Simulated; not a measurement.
**Two runs on Nb**

System: Nb (Fm-3m, 1 atom in the cell).
Method of run 1: DFT r2SCAN, scalar-relativistic, plane waves, PAW, no spin polarisation.

The structure derives from an entry of the Crystallography Open Database. Text and figures count atoms from 1; the logs count them from 0 in places.

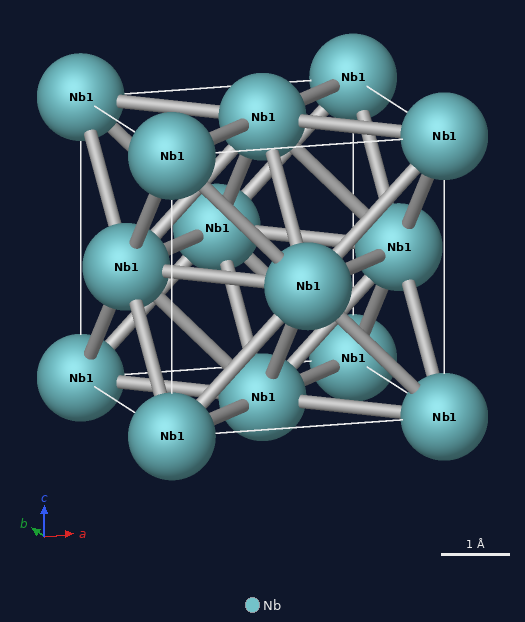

The input geometry (ball-and-stick view of the cell 4 times as large as that of the calculation, set on its symmetry axes, seen slightly off an axis; atoms are numbered from 1 in the order of the input). An atom can appear more than once, as a periodic image. Near neighbours in the periodic cell (some may lie outside the picture): Nb has 12 Nb at 2.99 Å.

### Input file, run 1
```yaml
crystal:
  lattice:
    - [0.0, 2.115, 2.115]
    - [2.115, 0.0, 2.115]
    - [2.115, 2.115, 0.0]
  atoms:
    - { symbol: Nb, position: [0.0, 0.0, 0.0] }
basis:
  ecutwfc: 500
kpoints:
  mp_grid: { grid: [8, 8, 8] }
hamiltonian:
  xc: r2scan
scf:
  occupations: { method: gaussian, width: 0.1 }
output:
  forces: true
  stress: true
  eigenvalues: true
```

Launched with:
```bash
dft run input.yaml --threads 1 --pin off --max-ram 2560MiB --backend cpu --events-out ev --progress --plain --runs-dir out
```

Hardware: 1 thread of Intel Xeon @ 2.50GHz (Skylake/Cascade Lake), 189 GiB of memory available, shared host.

### Output, shortened to warnings, some set-up lines, iterations and results (run 1)
```
Basis set: ecut = 500 eV, 531 PW (Γ), exchange–correlation on 96×96×96 points (64 copies of the dense FFT grid, shifted against one another)
Symmetry: 48 space group operations
k-points: 29 of 512
Initial density: superposition of atomic densities (neutral atoms: chi_scale 0, normalization atom), corrected by the library's trained network
[...]
SCF iter   1: F=—  HF=-4563.286120 eV  |F-HF|=—  |Δ(HF+E_count)|=         —  Δρ=8.66e-3  dr2=9.37e-3  dr2_τ=1.12e-2  ethr=1.77e-3  ⟨swp⟩=5.0  Hψ=1919  notcnv=0
SCF iter   2: F=—  HF=-4563.286311 eV  |F-HF|=—  |Δ(HF+E_count)|=   1.90e-4  Δρ=3.34e-3  dr2=5.26e-4  dr2_τ=4.33e-4  ethr=7.21e-5  ⟨swp⟩=2.7  Hψ=738  notcnv=0
SCF iter   3: F=—  HF=-4563.286730 eV  |F-HF|=—  |Δ(HF+E_count)|=   4.19e-4  Δρ=1.31e-3  dr2=7.93e-5  dr2_τ=1.82e-5  ethr=4.05e-6  ⟨swp⟩=1.9  Hψ=376  notcnv=0
SCF iter   4: F=—  HF=-4563.286824 eV  |F-HF|=—  |Δ(HF+E_count)|=   9.46e-5  Δρ=6.79e-5  dr2=4.06e-7  dr2_τ=4.10e-8  ethr=6.10e-7  ⟨swp⟩=2.9  Hψ=463  notcnv=0
SCF iter   5: F=-4563.286825 eV  HF=-4563.286825 eV  |F-HF|=1.23e-8  |Δ(HF+E_count)|=   2.86e-7  Δρ=2.26e-5  dr2=5.33e-8  dr2_τ=2.38e-8  ethr=3.13e-9  ⟨swp⟩=2.0  Hψ=497  …
SCF iter   6: F=-4563.286825 eV  HF=-4563.286825 eV  |F-HF|=1.07e-9  |Δ(HF+E_count)|=  9.32e-10  Δρ=5.34e-6  dr2=3.02e-9  dr2_τ=2.69e-10  ethr=4.10e-10  ⟨swp⟩=3.0  Hψ=1249  …
SCF 1 converged in 6 iterations: F = -4563.286825 eV  dr2 = 3.02e-9
SCF converged after 6 iterations
Free energy (F): -4563.286825 eV
Harris-Foulkes:  -4563.286825 eV  (|F-HF|=1.07e-9)
Internal energy: -4563.280980 eV  (E = F + TS)
E sigma→0 (E₀):  -4563.283902 eV
Entropy (-TS):   -0.005844 eV (-5.844 meV/atom)
Fermi energy:    17.170683 eV
--- Per-component energies (eV) ---
  E_band       = -91.282799
  E_kinetic    = 392.624778
  E_local      = -719.627923  (includes V_loc(G=0)·N_el)
  E_nonlocal   = 119.130668
  E_hartree    = 222.814111
  E_xc         = -169.120864
  E_vxc        = -235.858191  (∫ρ·V_xc dr)
  E_paw        = -3090.062321  (= ΣΔE_a)
  E_vpaw       = -107.995738  (= ΣTr[D̂ρ^β])
  E_aug_tail   = 0.000004  (compensation charges beyond the density's cutoff)
  E_vtau       = 14.814215  (kinetic-family band-sum trace: ∫τ·v_τ [+ j·A + Jᵃ·Aᵃ] dr)
  E_ewald      = -1318.847003
  E_core_change = -0.192431  (= ΣΔE_core)
  E_smearing   = -0.005844  (= −TS)
  E_closure    = -0.000000  (closes the sum)
  Σ components = -4563.286825   (vs F -4563.286825, Δ=0.00e0)
--- Forces (eV/Å), atoms counted from 1 ---
  atom   1  Nb    -0.00000000    -0.00000000     0.00000000
  max |Σ_I F_I| component: 5.14e-33 eV/Å
--- Stress (GPa, compression-positive) ---
       -2.686571      -0.000000       0.000000
       -0.000000      -2.686571       0.000000
        0.000000       0.000000      -2.686571
  P = ⅓ Tr σ = -2.6866 GPa (-26.866 kbar)
```

The input of run 2 differs as follows (lines with − go, lines with + come):
```diff
-  mp_grid: { grid: [8, 8, 8] }
+  mp_grid: { grid: [18, 18, 18] }
+  populations: true
```

Predict how the results change.

The free energy of run 2 is 13.8 meV per atom lower, which measures how much it depends on this numerical setting. The pressure goes from −2.69 to −2.02 GPa. The number of SCF iterations is the same. The irreducible k-points go from 29 to 195. On the same kind of shared host run 2 took about 3.6 times as long.

### Output, shortened to warnings, some set-up lines, iterations and results (run 2)
```
Basis set: ecut = 500 eV, 531 PW (Γ), exchange–correlation on 96×96×96 points (64 copies of the dense FFT grid, shifted against one another)
Symmetry: 48 space group operations
k-points: 195 of 5832
Initial density: superposition of atomic densities (neutral atoms: chi_scale 0, normalization atom), corrected by the library's trained network
[...]
SCF iter   1: F=—  HF=-4563.300995 eV  |F-HF|=—  |Δ(HF+E_count)|=         —  Δρ=9.05e-3  dr2=1.22e-2  dr2_τ=1.16e-2  ethr=1.77e-3  ⟨swp⟩=5.0  Hψ=13057  notcnv=0
SCF iter   2: F=—  HF=-4563.300107 eV  |F-HF|=—  |Δ(HF+E_count)|=   8.87e-4  Δρ=3.31e-3  dr2=5.84e-4  dr2_τ=5.56e-4  ethr=9.40e-5  ⟨swp⟩=3.0  Hψ=5249  notcnv=0  defer=1
SCF iter   3: F=—  HF=-4563.300551 eV  |F-HF|=—  |Δ(HF+E_count)|=   4.44e-4  Δρ=1.35e-3  dr2=9.00e-5  dr2_τ=2.17e-5  ethr=4.50e-6  ⟨swp⟩=2.0  Hψ=2819  notcnv=0  defer=1
SCF iter   4: F=—  HF=-4563.300660 eV  |F-HF|=—  |Δ(HF+E_count)|=   1.08e-4  Δρ=6.04e-5  dr2=2.96e-7  dr2_τ=4.31e-8  ethr=6.92e-7  ⟨swp⟩=3.0  Hψ=3269  notcnv=0  defer=1
SCF iter   5: F=-4563.300660 eV  HF=-4563.300660 eV  |F-HF|=3.82e-10  |Δ(HF+E_count)|=   2.79e-7  Δρ=6.67e-6  dr2=2.71e-9  dr2_τ=5.01e-9  ethr=2.28e-9  ⟨swp⟩=2.0  Hψ=3250  …
SCF iter   6: F=-4563.300660 eV  HF=-4563.300660 eV  |F-HF|=4.18e-11  |Δ(HF+E_count)|=  9.22e-10  Δρ=1.00e-6  dr2=5.95e-11  dr2_τ=2.23e-11  ethr=2.09e-11  ⟨swp⟩=1.9  Hψ=7037  …
SCF 1 converged in 6 iterations: F = -4563.300660 eV  dr2 = 5.95e-11
SCF converged after 6 iterations
Free energy (F): -4563.300660 eV
Harris-Foulkes:  -4563.300660 eV  (|F-HF|=4.18e-11)
Internal energy: -4563.294456 eV  (E = F + TS)
E sigma→0 (E₀):  -4563.297558 eV
Entropy (-TS):   -0.006204 eV (-6.204 meV/atom)
Fermi energy:    17.131638 eV
--- Per-component energies (eV) ---
  E_band       = -91.553642
  E_kinetic    = 392.567325
  E_local      = -719.202530  (includes V_loc(G=0)·N_el)
  E_nonlocal   = 118.998960
  E_hartree    = 222.553493
  E_xc         = -169.148406
  E_vxc        = -235.878708  (∫ρ·V_xc dr)
  E_paw        = -3090.023869  (= ΣΔE_a)
  E_vpaw       = -107.948619  (= ΣTr[D̂ρ^β])
  E_aug_tail   = 0.000004  (compensation charges beyond the density's cutoff)
  E_vtau       = 14.802773  (kinetic-family band-sum trace: ∫τ·v_τ [+ j·A + Jᵃ·Aᵃ] dr)
  E_ewald      = -1318.847003
  E_core_change = -0.192431  (= ΣΔE_core)
  E_smearing   = -0.006204  (= −TS)
  E_closure    = 0.000000  (closes the sum)
  Σ components = -4563.300660   (vs F -4563.300660, Δ=0.00e0)
--- Forces (eV/Å), atoms counted from 1 ---
  atom   1  Nb    -0.00000000    -0.00000000    -0.00000000
  max |Σ_I F_I| component: 7.19e-33 eV/Å
--- Stress (GPa, compression-positive) ---
       -2.022096       0.000000       0.000000
       -0.000000      -2.022096      -0.000000
       -0.000000       0.000000      -2.022096
  P = ⅓ Tr σ = -2.0221 GPa (-20.221 kbar)
--- Löwdin populations: 1 site ---
  site symbol       q [e]
     0     Nb     12.9337
  spilling = 0.005101 (of n_electrons = 13.000000)
```

### The two runs side by side

```csv
quantity,run 1,run 2
outcome,converged,converged
free energy per atom (eV),−4563.2868,−4563.3007
"energy per atom, smearing taken to zero (eV)",−4563.2839,−4563.2976
gap on the mesh (eV),0.00,0.00
pressure (GPa),−2.69,−2.02
largest force (eV/Å),0.000,0.000
SCF iterations,6,6
irreducible k-points,29,195
plane waves at Γ,531,531
wall time (shared host),3.5 s,13 s
```
